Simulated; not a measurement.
**Starting-point dependence of the GW gap of CsSn2Br5 (I4/mcm)**

Aim: G0W0 for CsSn2Br5 (I4/mcm) on several starting functionals, at one mesh, band count and screening cutoff.

Calculated with an electronic-structure code; G0W0 on several functionals, plane waves, PAW.

## Step 1: Starting point

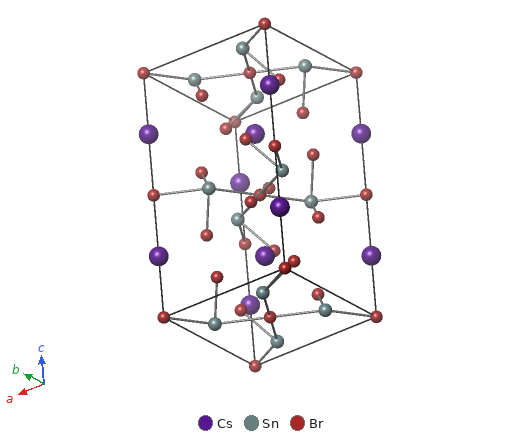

Start, viewed from a free direction; caesium purple, tin teal, bromine red. This picture shows the conventional cell, with its axes. Some periodic images of atoms are drawn too.

The cell and positions come from the Crystallography Open Database and are kept as given unless a step says otherwise. Spin-orbit coupling is left out unless a step names it. The default PAW set here is soft_2. Its files were made with PBE.

## Step 2: G0W0 on LDA

Now the one-shot GW correction: screening in the RPA, then the self-energy of the levels asked for.

This step: G0W0 on LDA, plane waves, PAW.

Input file input.yaml:

```yaml
crystal:
  lattice:
    - [-4.2415, 4.2415, 7.64]
    - [4.2415, -4.2415, 7.64]
    - [4.2415, 4.2415, -7.64]
  atoms:
    - { symbol: Cs, position: [0.75, 0.75, 0.0] }
    - { symbol: Cs, position: [0.25, 0.25, 0.0] }
    - { symbol: Sn, position: [0.8191, 0.3191, 0.1382] }
    - { symbol: Sn, position: [0.3191, 0.1809, 0.5] }
    - { symbol: Sn, position: [0.1809, 0.6809, 0.8618] }
    - { symbol: Sn, position: [0.6809, 0.8191, 0.5] }
    - { symbol: Br, position: [0.5, 0.5, 0.0] }
    - { symbol: Br, position: [0.0, 0.0, 0.0] }
    - { symbol: Br, position: [0.7886, 0.2886, 0.8204] }
    - { symbol: Br, position: [0.2886, 0.4682, 0.5] }
    - { symbol: Br, position: [0.4682, 0.9682, 0.1796] }
    - { symbol: Br, position: [0.9682, 0.7886, 0.5] }
    - { symbol: Br, position: [0.7114, 0.5318, 0.5] }
    - { symbol: Br, position: [0.2114, 0.7114, 0.1796] }
    - { symbol: Br, position: [0.0318, 0.2114, 0.5] }
    - { symbol: Br, position: [0.5318, 0.0318, 0.8204] }
kpoints:
  mp_grid: { grid: [2, 2, 2] }
hamiltonian:
  xc: lda
scf:
  occupations: { method: fixed }
gw:
  n_empty_bands: 1065
  ecut_chi: 90.0
  qp_bands: [v4, c4]
  qp_kpoints: band_edges
  screening: { model: contour_deformation }
```

The run is started by

```
$ dft run input.yaml --threads 3 --pin off --max-ram 92160MiB --backend cuda --events-out ev --progress --plain --runs-dir out --devices 1 --max-vram 13GiB  # rebuilt from the run's record
```

Numbers of over 12 decimals in the logs are rounded to 6 here.

Log:

```text
GPUs: using 1 of 1 available (devices: 1).
Engine: dft, x86_64-unknown-linux-gnu
Pseudopotentials: kind: paw
Pseudopotential: Cs, paw, valence charge 9, recommended cutoff 420 eV (normal), Cs.paw
Pseudopotential: Sn, paw, valence charge 14, recommended cutoff 420 eV (normal), Sn.paw
Pseudopotential: Br, paw, valence charge 7, recommended cutoff 420 eV (normal), Br.paw
Functional definition: SPW92
  exchange = slater_x
  correlation = pw_c
concurrent solve slots: 2 of 3 are kept, ahead of what memory takes: no pass of the eigensolver takes more rounds on 2
device memory: the entry about to start is reckoned to put 4.1 GiB on a device that reports 38.1 GiB free (of which the cap on the GPU budget leaves the run 13.0 GiB)
GPU FFT provider: cuFFT
GPU libraries: cuBLAS 13.8.2, cuFFT 12.4.0, cuSOLVER 12.3.4
Crystal: 16 atoms, lattice volume = 549.784 Å³
Basis set: ecut = 420 eV, 10805 PW (Γ)
Bands: 88, of which v1, the nominal top of the filled ones, is band 72 counted from 1 (71 counted from 0)
Symmetry: 16 space group operations
Space group: I4/mcm (ITA 140), of the structure as read, at distance tolerance 8.2e-5 Å
k-points: 4 of 8
Non-local potential: Cs, projectors of the file, l = 0: 3, l = 1: 2, l = 2: 2, l = 3: 2
Non-local potential: Sn, projectors of the file, l = 0: 2, l = 1: 2, l = 2: 2, l = 3: 2
Non-local potential: Br, projectors of the file, l = 0: 2, l = 1: 2, l = 2: 2
PAW form: soft (Blöchl's): semilocal exchange-correlation on the pseudo side does not see the compensation charge
PAW frozen core: Cs, regenerated for the run's functional, and the local potential with it (the file was generated under x = pbe(κ = 0.804, μ = 0.219515), c = pbe(β = 0.066725))
PAW frozen core: Sn, regenerated for the run's functional, and the local potential with it (the file was generated under x = pbe(κ = 0.804, μ = 0.219515), c = pbe(β = 0.066725))
PAW frozen core: Br, regenerated for the run's functional, and the local potential with it (the file was generated under x = pbe(κ = 0.804, μ = 0.219515), c = pbe(β = 0.066725))
PAW one-centre angular grid: Cs, 194 points (default); XC on 64 Gauss nodes
PAW one-centre angular grid: Sn, 590 points (default); XC on 64 Gauss nodes
PAW one-centre angular grid: Br, 110 points (default); XC on 64 Gauss nodes
Initial density: superposition of atomic densities (neutral atoms: chi_scale 0, normalization atom), corrected by the library's trained network
Initial wavefunctions: pseudopotential atomic-orbital guess
GPU buffer pool allocated for 373248 grid points (all kernels)
GPU transforms: local potential and band sums: pruned to the plane-wave sphere, on 72×72×72
Functional: x = slater, c = lda
SCF iter   1: F=—  HF=-61482.890337 eV  |F-HF|=—  |Δ(HF+E_count)|=         —  Δρ=4.29e-3  dr2=6.44e-2  ethr=1.77e-3  ⟨swp⟩=5.8  Hψ=1226  notcnv=0  defer=54
preconditioner: auto → Resta (q_TF=auto, 2.182 Å⁻¹)  ε∞=3.8  [insulator: Δε(μ)=2.253 eV  Ē_g=9.506 eV  n_scr=88 (ndim 8)  ℏωp=15.8 eV  f_vac=0.054  ε∞_Penn≈3.8]
SCF iter   2: F=—  HF=-61482.876993 eV  |F-HF|=—  |Δ(HF+E_count)|=   1.33e-2  Δρ=2.15e-3  dr2=1.87e-2  ethr=4.47e-5  ⟨swp⟩=2.2  Hψ=686  notcnv=0  defer=56
SCF iter   3: F=—  HF=-61482.872773 eV  |F-HF|=—  |Δ(HF+E_count)|=   4.22e-3  Δρ=3.45e-4  dr2=8.53e-4  ethr=1.30e-5  ⟨swp⟩=2.2  Hψ=436  notcnv=0  defer=56
SCF iter   4: F=—  HF=-61482.872726 eV  |F-HF|=—  |Δ(HF+E_count)|=   4.68e-5  Δρ=9.19e-5  dr2=8.39e-5  ethr=5.92e-7  ⟨swp⟩=2.2  Hψ=525  notcnv=0  defer=56
SCF iter   5: F=—  HF=-61482.872732 eV  |F-HF|=—  |Δ(HF+E_count)|=   5.75e-6  Δρ=2.50e-5  dr2=6.37e-6  ethr=5.83e-8  ⟨swp⟩=2.0  Hψ=459  notcnv=0  defer=50
SCF iter   6: F=—  HF=-61482.872732 eV  |F-HF|=—  |Δ(HF+E_count)|=   6.83e-7  Δρ=7.23e-6  dr2=4.23e-7  ethr=4.43e-9  ⟨swp⟩=2.0  Hψ=574  notcnv=0  defer=50
SCF iter   7: F=-61482.872732 eV  HF=-61482.872732 eV  |F-HF|=2.98e-8  |Δ(HF+E_count)|=   1.69e-8  Δρ=2.27e-6  dr2=4.58e-8  ethr=6.94e-11  ⟨swp⟩=18.0  Hψ=2068  notcnv=0
SCF 1 converged in 7 iterations: F = -61482.872732 eV  dr2 = 4.58e-8
  greatest PAW one-centre occupation: 0.993 electrons in one spin orbital (limit 2), on the Sn atom at site 2 (counted from 0), in its partial waves of l = 2
concurrent solve slots: 2 of 3 are kept, ahead of what memory takes: no pass of the eigensolver takes more rounds on 2
device memory: the entry about to start is reckoned to put 4.6 GiB (of the 4.7 GiB reckoned in all, the device holds 0.1 GiB already) on a device that reports 35.8 GiB free (of which the cap on the GPU budget leaves the run 12.9 GiB)
NSCF: frozen V_eff on 4 k-points
the band table was solved once the SCF had ended and its energy, with any forces and stress, was formed, with the checks that follow a solve (1477 applications of the Hamiltonian). They found nothing against the state; the energy, forces and stress were not computed again (output.eigenvalues in the input reference)
concurrent solve slots: 2 of 3 are kept, ahead of what memory takes: no pass of the eigensolver takes more rounds on 2
device memory: the entry about to start is reckoned to put 8.1 GiB on a device that reports 38.0 GiB free (of which the cap on the GPU budget leaves the run 13.0 GiB)
NSCF: frozen V_eff on 4 k-points
G₀W₀ screening: q 1/4
[... further progress lines ...]
device memory: the entry about to start is reckoned to put 1.5 GiB on a device that reports 36.3 GiB free (of which the cap on the GPU budget leaves the run 13.0 GiB)
NSCF: frozen V_eff on 1 k-points
device memory: the entry about to start is reckoned to put 1.5 GiB on a device that reports 36.3 GiB free (of which the cap on the GPU budget leaves the run 13.0 GiB)
NSCF: frozen V_eff on 1 k-points
device memory: the entry about to start is reckoned to put 1.5 GiB on a device that reports 35.4 GiB free (of which the cap on the GPU budget leaves the run 13.0 GiB)
NSCF: frozen V_eff on 1 k-points
SCF converged after 7 iterations
Free energy (F): -61482.872732 eV
Harris-Foulkes:  -61482.872732 eV  (|F-HF|=2.98e-8)
Internal energy: -61482.872732 eV  (E = F + TS)
E sigma→0 (E₀):  -61482.872732 eV
Fermi energy:    3.229121 eV
--- Per-component energies (eV) ---
  E_band       = -915.625208
  E_kinetic    = 2362.464323
  E_local      = -8744.131099  (includes V_loc(G=0)·N_el)
  E_nonlocal   = 668.014532
  E_hartree    = 4026.795759
  E_xc         = -4474.882873
  E_vxc        = -1695.949188  (∫ρ·V_xc dr)
  E_paw        = -47375.139657  (= ΣΔE_a)
  E_vpaw       = -1559.617101  (= ΣTr[D̂ρ^β])
  E_aug_tail   = -0.000006  (compensation charges beyond the density's cutoff)
  E_ewald      = -7950.299530
  E_core_change = 4.305818  (= ΣΔE_core)
  E_smearing   = -0.000000  (= −TS)
  E_closure    = 0.000000  (closes the sum)
  Σ components = -61482.872732   (vs F -61482.872732, Δ=0.00e0)
--- Band table (eV) ---
  k-point 0: bands = [... 68 lower, 2.6340, 2.7201, 3.0024, 3.0024, 5.5336, 6.1715, 6.6748, 6.8147, ... 12 higher]
  k-point 1: bands = [... 68 lower, 2.9170, 2.9657, 3.0597, 3.2068, 5.8607, 5.8607, 6.7963, 6.8721, ... 12 higher]
  k-point 2: bands = [... 68 lower, 2.6449, 2.6449, 3.2291, 3.2291, 6.6124, 6.6124, 6.7500, 6.7500, ... 12 higher]
  k-point 3: bands = [... 68 lower, 2.7661, 2.9199, 3.0500, 3.0500, 5.5205, 5.9568, 6.2021, 6.8454, ... 12 higher]
--- G₀W₀: contour deformation, 6 samples at zero and on the imaginary axis and 1 off it, 8 q-points, 1065 empty bands' worth ---
  eigenvalues of the whole cell's RPA ε∞ on this k-mesh (on a slab, of 1 + 4πα/V) = 3.6276, 5.1414, 5.1414; static W/v taken at q = 0 is 0.216300
  bands read: the sum over 1137 bands ends inside a degenerate multiplet in 2 slots, whose members it reads at an even weight; the widest, k=2: bands 1137 to 1138 (counted from 1) at 1/2 each
  gw.qp_kpoints: band_edges: 4 of 4 stored k-points solved, in 1 pass; an edge of the gap read off the rows below is read off those points alone
    ik  band        ε_KS         Σx   Σc(E_QP)       V_xc       Z   E_QP_lin       E_QP  E_QP is
     0    69      2.6340   -19.5188     2.7391   -16.0237  0.7466     1.8647     1.8781  root
     0    70      2.7201   -17.8190     1.8291   -15.3961  0.7542     2.1188     2.1264  root
     0    71      3.0024   -17.8918     1.5568   -15.7891  0.7623     2.4511     2.4565  root
     0    72      3.0024   -17.8918     1.5568   -15.7891  0.7623     2.4511     2.4565  root
     0    73      5.5336    -7.4682    -3.5830   -11.7923  0.7887     6.2833     6.2748  root
     0    74      6.1715    -9.4290    -3.4237   -13.6192  0.7816     6.9474     6.9380  root
     0    75      6.6748    -7.8212    -3.6112   -12.2172  0.7880     7.4701     7.4596  root
     0    76      6.8147    -7.9826    -3.5782   -12.3448  0.7870     7.6090     7.5987  root
     1    69      2.9170   -18.3105     1.8395   -15.8743  0.7572     2.3133     2.3204  root
     1    70      2.9657   -18.2302     1.7524   -15.9027  0.7584     2.3842     2.3906  root
     1    71      3.0597   -17.9807     1.5611   -15.8943  0.7620     2.5294     2.5344  root
     1    72      3.2068   -18.3138     1.5647   -16.2334  0.7621     2.6865     2.6911  root
     1    73      5.8607    -8.7547    -3.4302   -12.9380  0.7856     6.6224     6.6138  root
     1    74      5.8607    -8.7547    -3.4302   -12.9380  0.7856     6.6224     6.6138  root
     1    75      6.7963    -7.8176    -3.5439   -12.1375  0.7925     7.5822     7.5723  root
     1    76      6.8721    -7.7727    -3.5848   -12.1525  0.7881     7.6780     7.6671  root
     2    69      2.6449   -18.0958     1.9039   -15.5816  0.7547     2.0266     2.0346  root
     2    70      2.6449   -18.0958     1.9039   -15.5816  0.7547     2.0266     2.0346  root
     2    71      3.2291   -18.5228     1.7117   -16.2572  0.7606     2.6697     2.6752  root
     2    72      3.2291   -18.5228     1.7117   -16.2572  0.7606     2.6697     2.6752  root
     2    73      6.6124    -8.4956    -3.6284   -12.8982  0.7803     7.3976     7.3865  root
     2    74      6.6124    -8.4956    -3.6284   -12.8982  0.7803     7.3976     7.3865  root
     2    75      6.7500    -8.3744    -3.6571   -12.8238  0.7819     7.5541     7.5423  root
     2    76      6.7500    -8.3744    -3.6571   -12.8238  0.7819     7.5541     7.5423  root
     3    69      2.7661   -19.8213     2.7318   -16.3372  0.7474     2.0009     2.0139  root
     3    70      2.9199   -18.4723     1.8194   -16.0666  0.7585     2.3269     2.3336  root
     3    71      3.0500   -17.9370     1.5566   -15.8369  0.7622     2.5011     2.5065  root
     3    72      3.0500   -17.9370     1.5566   -15.8369  0.7622     2.5011     2.5065  root
     3    73      5.5205    -7.4248    -3.5777   -11.7419  0.7891     6.2683     6.2599  root
     3    74      5.9568    -8.6249    -3.4586   -12.8437  0.7865     6.7260     6.7171  root
     3    75      6.2021    -7.1386    -3.5191   -11.4114  0.7969     6.9646     6.9557  root
     3    76      6.8454    -8.7846    -3.4129   -12.9785  0.7882     7.6364     7.6264  root
```

It took 31 s on 1 × NVIDIA H100 80GB HBM3 (shared by 6 runs) with 3 threads of AMD EPYC 7R13 (Zen 3), shared host; peak memory 3.2 GiB; 44 s of CPU time.

Numbers from this step:

| Property | Result |
| --- | --- |
| bands summed | 1137 |
| RPA ε∞ on this mesh (eigenvalues) | 3.628, 5.141, 5.141 |
| plane waves in the screening matrix | 1071 |
| q-points in the mesh | 8 |
| G0W0 gap on the mesh | 3.569 eV |
| k of the valence top | 0, 0, -0.5 |
| k of the conduction bottom | -0.5, -0.5, -0.5 |
| starting gap on the mesh | 2.291 eV |
| Z at the valence top | 0.7621 |
| Z at the conduction bottom | 0.7891 |
| least direct G0W0 gap on the computed points | 3.753 eV |

The gap on the mesh goes from 2.29 eV to 3.57 eV, a correction of +1.28 eV, though a band edge has moved to another state.

[end of part 1 of 2]

[Paths, hosts, dates, memory and timing lines, banners, echoed tables and standing remarks are left out of the program output.]

[Logs are printed without paths, hosts, clocks, repeated set-up lines and the standing remarks that a program may print on its own settings, such as how far it seeks lower states.]

[Runs of the session that timed out or met a known fault of the program may be left out.]

[Cells called generated may have been cut or substituted from an entry of the Crystallography Open Database or the Materials Project.]

[Hosts, paths, dates, database ids (printed as entryN), source tags and the programs' standing remarks are cut or masked in the printed files.]
